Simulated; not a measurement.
# BeSe: crystal structure

BeSe, cubic, space group F4̄3m (No. 216), a = 5.147 Å. The picture shows the structure after relaxing cell and atoms with HSE06.

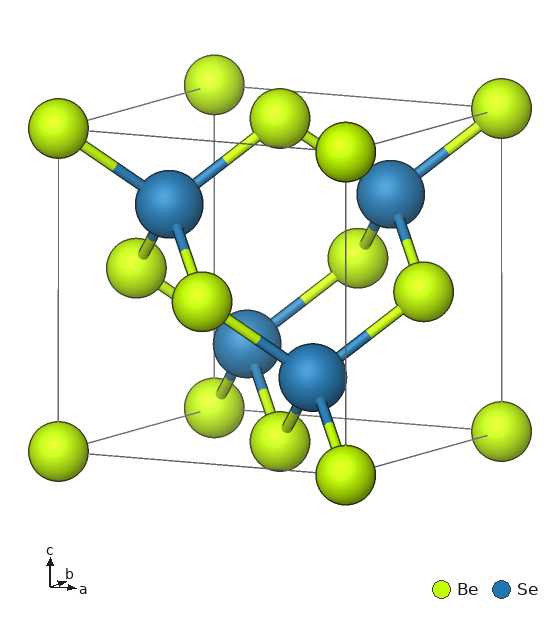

An atom on a face belongs half to this cell, one on an edge a quarter and one at a corner an eighth, since the neighbouring cells share it. That gives:

| element | place | drawn | share of each | atoms |
| --- | --- | --- | --- | --- |
| Be | at a corner | 8 | 1/8 | 1 |
| Be | on a face | 6 | 1/2 | 3 |
| Se | inside | 4 | 1 | 4 |

So the cell holds 4 Be and 4 Se, which is four formula units of BeSe.

Its volume is 136.38 Å³ and the atoms in it weigh 351.93 u, so the density is 351.93 × 1.6605 / 136.38 = 4.28 g/cm³.

Cost of the run (cell relaxation, HSE06, BeSe, 2 atoms, k-mesh 6×6×6, cutoff 420 eV): 26 s of wall time on 4 threads of Arm Neoverse V2, shared host.
